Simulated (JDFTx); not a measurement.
# Run report: Re, band-structure run

System: Re (P6₃/mmc, 2 atoms in the cell).
Method: Kohn-Sham DFT of a periodic cell, PBE, PseudoDojo-SR-PBE-0.4.1-standard, no spin polarisation (JDFTx 1.7.0 (patched build)).

The structure derives from an entry of the Crystallography Open Database.

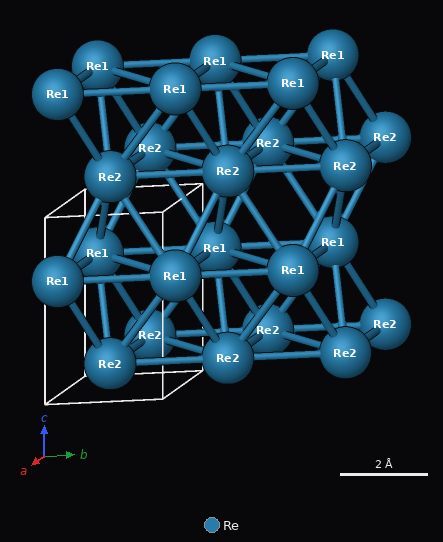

Figure 1. The structure (ball-and-stick view of the cell of the calculation, repeated 2 × 3 × 2, seen slightly off an axis; atoms are numbered from 1 in the order of the input). An atom can appear more than once, as a periodic image.

## Input
```
include Re.lattice
coords-type Lattice
include Re.ionpos

ion-species pseudo/Re.upf
elec-cutoff 36 288
elec-ex-corr gga-PBE
elec-smearing Fermi 0.0018374661
elec-n-bands 22
electronic-minimize nIterations 30 energyDiffThreshold 1e-06
davidson-band-ratio 1.3
forces-output-coords Cartesian
include path.kpoints
symmetries none
fix-electron-density run.$VAR

dump-name bands.$VAR
dump End Ecomponents EigStats BandEigs Kpoints Forces
```

## File Re.lattice
```
lattice \
    5.2171558849    -2.6085779424     0.0000000000 \
    0.0000000000     4.5181895319     0.0000000000 \
    0.0000000000     0.0000000000     8.4247770088
```

## File Re.ionpos
```
ion Re     0.6666666667     0.3333333333     0.7500000000 1
ion Re     0.3333333333     0.6666666667     0.2500000000 1
```

## File path.kpoints
```
kpoint +0.0000000000 +0.0000000000 +0.0000000000 0.020000000000
kpoint +0.0833333333 +0.0000000000 +0.0000000000 0.020000000000
kpoint +0.1666666667 +0.0000000000 +0.0000000000 0.020000000000
kpoint +0.2500000000 +0.0000000000 +0.0000000000 0.020000000000
kpoint +0.3333333333 +0.0000000000 +0.0000000000 0.020000000000
kpoint +0.4166666667 +0.0000000000 +0.0000000000 0.020000000000
kpoint +0.5000000000 +0.0000000000 +0.0000000000 0.020000000000
kpoint +0.4444444444 +0.1111111111 +0.0000000000 0.020000000000
kpoint +0.3888888889 +0.2222222222 +0.0000000000 0.020000000000
kpoint +0.3333333333 +0.3333333333 +0.0000000000 0.020000000000
kpoint +0.2916666667 +0.2916666667 +0.0000000000 0.020000000000
kpoint +0.2500000000 +0.2500000000 +0.0000000000 0.020000000000
kpoint +0.2083333333 +0.2083333333 +0.0000000000 0.020000000000
kpoint +0.1666666667 +0.1666666667 +0.0000000000 0.020000000000
kpoint +0.1250000000 +0.1250000000 +0.0000000000 0.020000000000
kpoint +0.0833333333 +0.0833333333 +0.0000000000 0.020000000000
kpoint +0.0416666667 +0.0416666667 +0.0000000000 0.020000000000
kpoint +0.0000000000 +0.0000000000 +0.0000000000 0.020000000000
kpoint +0.0000000000 +0.0000000000 +0.1666666667 0.020000000000
kpoint +0.0000000000 +0.0000000000 +0.3333333333 0.020000000000
kpoint +0.0000000000 +0.0000000000 +0.5000000000 0.020000000000
kpoint +0.0714285714 +0.0000000000 +0.5000000000 0.020000000000
kpoint +0.1428571429 +0.0000000000 +0.5000000000 0.020000000000
kpoint +0.2142857143 +0.0000000000 +0.5000000000 0.020000000000
kpoint +0.2857142857 +0.0000000000 +0.5000000000 0.020000000000
kpoint +0.3571428571 +0.0000000000 +0.5000000000 0.020000000000
kpoint +0.4285714286 +0.0000000000 +0.5000000000 0.020000000000
kpoint +0.5000000000 +0.0000000000 +0.5000000000 0.020000000000
kpoint +0.4583333333 +0.0833333333 +0.5000000000 0.020000000000
kpoint +0.4166666667 +0.1666666667 +0.5000000000 0.020000000000
kpoint +0.3750000000 +0.2500000000 +0.5000000000 0.020000000000
kpoint +0.3333333333 +0.3333333333 +0.5000000000 0.020000000000
kpoint +0.2962962963 +0.2962962963 +0.5000000000 0.020000000000
kpoint +0.2592592593 +0.2592592593 +0.5000000000 0.020000000000
kpoint +0.2222222222 +0.2222222222 +0.5000000000 0.020000000000
kpoint +0.1851851852 +0.1851851852 +0.5000000000 0.020000000000
kpoint +0.1481481481 +0.1481481481 +0.5000000000 0.020000000000
kpoint +0.1111111111 +0.1111111111 +0.5000000000 0.020000000000
kpoint +0.0740740741 +0.0740740741 +0.5000000000 0.020000000000
kpoint +0.0370370370 +0.0370370370 +0.5000000000 0.020000000000
kpoint +0.0000000000 +0.0000000000 +0.5000000000 0.020000000000
kpoint +0.5000000000 +0.0000000000 +0.5000000000 0.020000000000
kpoint +0.5000000000 +0.0000000000 +0.3750000000 0.020000000000
kpoint +0.5000000000 +0.0000000000 +0.2500000000 0.020000000000
kpoint +0.5000000000 +0.0000000000 +0.1250000000 0.020000000000
kpoint +0.5000000000 +0.0000000000 +0.0000000000 0.020000000000
kpoint +0.3333333333 +0.3333333333 +0.0000000000 0.020000000000
kpoint +0.3333333333 +0.3333333333 +0.1666666667 0.020000000000
kpoint +0.3333333333 +0.3333333333 +0.3333333333 0.020000000000
kpoint +0.3333333333 +0.3333333333 +0.5000000000 0.020000000000
```

Command:
```bash
jdftx -c 1 -i bands.in -o bands.out
```

## What the program printed
```
*************** JDFTx 1.7.0 (patched build) ***************

Input parsed successfully to the following command list (including defaults):
[... the input with its defaults ...]

---------- Initializing the Grid ----------
R =
[      5.21716     -2.60858            0  ]
[            0      4.51819            0  ]
[            0            0      8.42478  ]
unit cell volume = 198.59
G =
[    1.20433   0.695321         -0  ]
[          0    1.39064          0  ]
[          0         -0   0.745798  ]
Minimum fftbox size, Smin = [  40  40  68  ]
Chosen fftbox size, S = [  40  40  70  ]

---------- Initializing tighter grid for wavefunction operations ----------
R =
[      5.21716     -2.60858            0  ]
[            0      4.51819            0  ]
[            0            0      8.42478  ]
unit cell volume = 198.59
G =
[    1.20433   0.695321         -0  ]
[          0    1.39064          0  ]
[          0         -0   0.745798  ]
Minimum fftbox size, Smin = [  32  32  48  ]
Chosen fftbox size, S = [  32  32  48  ]

---------- Exchange Correlation functional ----------
Initalized PBE GGA exchange.
Initalized PBE GGA correlation.

---------- Setting up pseudopotentials ----------
Width of ionic core gaussian charges (only for fluid interactions / plotting) set to 0

Reading pseudopotential file 'pseudo/Re.upf':
  'Re' pseudopotential, 'PBE' functional
  Generated using ONCVPSP code by D. R. Hamann
  15 valence electrons, 4 orbitals, 8 projectors, 1001 radial grid points, with lMax = 3
    5S    l: 0   occupation:  2.0   eigenvalue: -3.132941
    5P    l: 1   occupation:  6.0   eigenvalue: -1.727613
    5D    l: 2   occupation:  5.0   eigenvalue: -0.197231
    6S    l: 0   occupation:  2.0   eigenvalue: -0.218419
  Core radius for overlap checks: 2.00 bohrs.

Initialized 1 species with 2 total atoms.

Folded 50 k-points by 1x1x1 to 50 k-points.

---------- Setting up k-points, bands, fillings ----------
No reducable k-points.
Computing the number of bands and number of electrons
Calculating initial fillings.
nElectrons:  30.000000   nBands: 22   nStates: 50

----- Setting up reduced wavefunction bases (one per k-point) -----
average nbasis = 2045.740 , ideal nbasis = 2048.823

---------- Setting up ewald sum ----------
Optimum gaussian width for ewald sums = 2.073595 bohr.
Real space sum over 1521 unit cells with max indices [  6  6  4  ]
Reciprocal space sum over 2057 terms with max indices [  5  5  8  ]

---------- Allocating electronic variables ----------
Reading n from file 'run.n' ... done
Initializing wave functions:  linear combination of atomic orbitals
Note: number of bands (22) exceeds available atomic orbitals (20)

----------- Band structure minimization -------------
Minimization will be done independently for each quantum number.

---- Minimization of quantum number:     0  [ +0.0000000 +0.0000000 +0.0000000 ]  0.040000000 ----
BandDavidson: Iter:   0  Eband: +0.216735855222636
BandDavidson: Iter:   1  Eband: +0.199343300438790  dEband: -1.739255e-02
BandDavidson: Iter:   2  Eband: +0.195010904826243  dEband: -4.332396e-03
BandDavidson: Iter:   3  Eband: +0.194405567058970  dEband: -6.053378e-04
[... 555 lines of inner loops ...]
BandDavidson: Iter:   5  Eband: +0.216738295289032  dEband: -4.000614e-06
BandDavidson: Iter:   6  Eband: +0.216737315655439  dEband: -9.796336e-07
BandDavidson: Converged (dEband<1.000000e-06)
	FillingsUpdate:  mu: +0.886226360  nElectrons: 30.000000
WARNING: these k-points are no uniform mesh, so that mu and the fillings of partly filled bands are only those of these points: take mu from the calculation that made the density or potential.

Dumping 'bands.eigStats' ...
	eMin: -2.047803 at state 17 ( [ +0.000000 +0.000000 +0.000000 ] spin 0 )
	HOMO: +0.886030 at state 16 ( [ +0.041667 +0.041667 +0.000000 ] spin 0 )
	mu  : +0.886226
	LUMO: +0.886946 at state 9 ( [ +0.333333 +0.333333 +0.000000 ] spin 0 )
	eMax: +1.478802 at state 14 ( [ +0.125000 +0.125000 +0.000000 ] spin 0 )
	HOMO-LUMO gap: +0.000916
	Optical gap  : +0.011563 at state 14 ( [ +0.125000 +0.125000 +0.000000 ] spin 0 )
Done!
```

## Key numbers

```tsv
quantity	value
outcome	converged
space group (tolerance 0.01 Å)	P6₃/mmc (194)
electrons treated	30
gap on the band path	0.00 eV
hardware	1 thread of Arm Neoverse V2, 24 GiB of memory available, shared host
wall time	15 s
peak memory	0.08 GiB
```

## Remarks

Spin–orbit coupling is left out, which matters for Re.
